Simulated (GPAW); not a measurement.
# The band structure of BaAlSiH

BaAlSiH (space group P3m1, No. 156); a = 4.334 Å and c = 5.263 Å. The plot shows bands taken from an LDA calculation by GPAW (a plane-wave cutoff of 600 eV). Dots are the computed points. Zero is the top of the valence band.

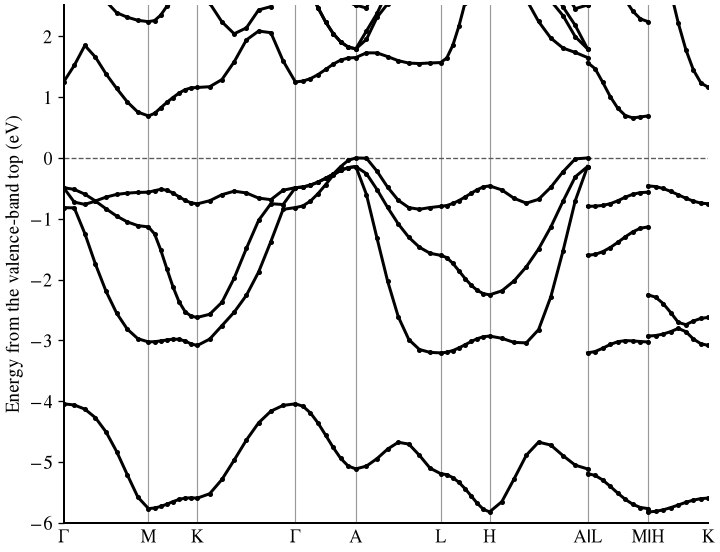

Along this path the valence-band top lies at A and the conduction-band bottom between M and L (about 25 % of the way from M). The gap between them is 0.66 eV and indirect; the smallest vertical gap is 1.24 eV, between M and L (about 12 % of the way from M). The top valence bands (3 of them) reach down to −3.2 eV. A gap of 0.8 eV parts them from the next set. LDA as a rule gives too small a gap, so the measured one is probably larger. The run leaves out spin–orbit coupling, which splits some of these bands by up to a few tenths of an eV. The structure is taken as given: this run doesn't tell whether it is the form that the compound takes at room conditions.

| point | highest filled (eV) | lowest empty (eV) | difference (eV) |
| --- | --- | --- | --- |
| Γ | −0.49 | 1.25 | 1.74 |
| M | −0.56 | 0.69 | 1.25 |
| K | −0.75 | 1.16 | 1.91 |
| A | 0.00 | 1.65 | 1.65 |
| L | −0.80 | 1.57 | 2.36 |
| H | −0.46 | 2.88 | 3.34 |

Some of these levels lie outside the frame of the plot.

Wall times in the study that this comes from, which may hold more runs than are used here (GPAW, LDA, BaAlSiH, 4 atoms, cutoff 600 eV), all on 4 MPI ranks of Arm Neoverse V1, shared host:

| run | k-mesh | wall time |
| --- | --- | --- |
| SCF | 6×6×4 | 8.3 s |
| bands | – | 17 s |

Each time is that of one step. Some steps read the files of earlier runs, which need not all be listed here.
